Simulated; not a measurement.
# Single-point calculation, with input and output: CuH₂S₂ (charge −1)

The run: single-point calculation of CuH₂S₂, charge −1. Method and program: RKS CAM-B3LYP-D4/def2-TZVPD.

The geometry comes from this level: r2SCAN-D4/def2-TZVPD.

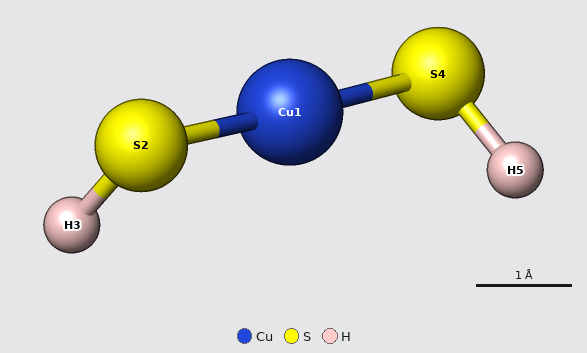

Figure 1. The structure (ball-and-stick view, seen at a tilt; atoms are numbered from 1 in the order of the input). Sticks mark near contacts. Bond lengths as drawn: Cu–S 2.15 Å and H–S 1.35 Å.

**The input**
```yaml
crystal:
  periodic: [false, false, false]
  atoms:
    - {symbol: Cu, position_ang: [0.132941, -0.330288, 0.006300]}
    - {symbol: S, position_ang: [0.246841, -0.274406, 2.156733]}
    - {symbol: H, position_ang: [0.774882, 0.962046, 2.254199]}
    - {symbol: S, position_ang: [0.040615, -0.439654, -2.143063]}
    - {symbol: H, position_ang: [-1.195280, 0.082301, -2.274160]}
basis:
  gaussian: {orbitals: def2-TZVPD, initial_orbitals: start.molden}
total_charge: -1
hamiltonian: {xc: {name: CAM-B3LYP}, dispersion: d4}
scf: {omitted_lower_state_checks: [starts]}
output: {orbitals: {seedname: orbitals}}
```

Machine: 4 threads of Arm Neoverse V2, 23 GiB of memory available, shared host.

Command:
```bash
dft run in.yaml --threads 4 --pin off --events-out ev --progress --plain --max-ram 3916MiB
```

**The program's output**
```
Functional definition: CAM-B3LYP
  name "CAM-B3LYP"
  cite "Yanai, Tew & Handy, Chem. Phys. Lett. 393, 51 (2004) doi:10.1016/j.cplett.2004.06.011"
  cite "Iikura, Tsuneda, Yanai & Hirao, J. Chem. Phys. 115, 3540 (2001) doi:10.1063/1.1383587"
  cite "Becke, Phys. Rev. A 38, 3098 (1988) doi:10.1103/PhysRevA.38.3098"
  cite "Lee, Yang & Parr, Phys. Rev. B 37, 785 (1988) doi:10.1103/PhysRevB.37.785"
  cite "Vosko, Wilk & Nusair, Can. J. Phys. 58, 1200 (1980) doi:10.1139/p80-159"
  parameter alpha = 0.19
  parameter beta = 0.46
  parameter omega = 0.33/bohr
  parameter ac = 0.81
  # Exact exchange under (alpha + beta erf(omega r))/r, Becke's under what is left of 1/r.
  exchange = (1 - alpha - beta)*b88_x + beta*b88_x_sr(omega) + alpha*exact_x + beta*exact_x_lr(omega)
  correlation = (1 - ac)*vwn5_c + ac*lyp_c
these checks for a lower state are left out or cut short: starts
1232 factors; their error is unknown
336 factors; integrals over basis functions are off by at most 3.4e-5 eV
mean field evaluation 1: about -66352.7411 eV, gradient 6.9e0 eV
mean field evaluation 2: about -66352.7980 eV, gradient 6.0e-2 eV
mean field evaluation 4: about -66352.9180 eV, gradient 6.4e-5 eV
mean field -66352.91800082 eV, -2438.4247609068 hartree, gradient 6.5e-5 eV, S^2 0.000000; 0 other end points of the search recorded, 0 dependent functions left out
reference -66352.91812467 eV, -2438.4247654585 hartree; 32, 32 occupied and 126, 126 virtual orbitals, 1232 factors
Total energy: -66353.02986550 eV, -2438.4288718581 hartree
Checks for a lower state left out: starts
```

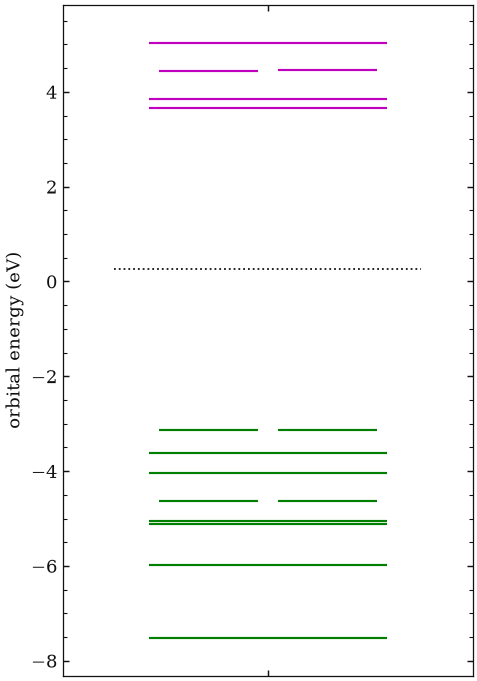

Figure 2. Orbital energies near the frontier; the dotted line parts filled from empty levels, and levels within 0.02 eV of each other stand side by side. Highest filled −3.13 eV, lowest empty 3.65 eV, 6.78 eV apart.

**Summary**

| quantity | value |
| --- | --- |
| outcome | converged |
| total energy | −66353.0299 eV |
| mean-field energy | −66352.9181 eV |
| dispersion energy | −0.1117 eV |
| SCF solution under orbital rotations | stable |
| HOMO | −3.13 eV |
| LUMO | 3.65 eV |
| wall time | 2.2 s (CPU time 7.9 s) |
| peak memory | 0.43 GiB |
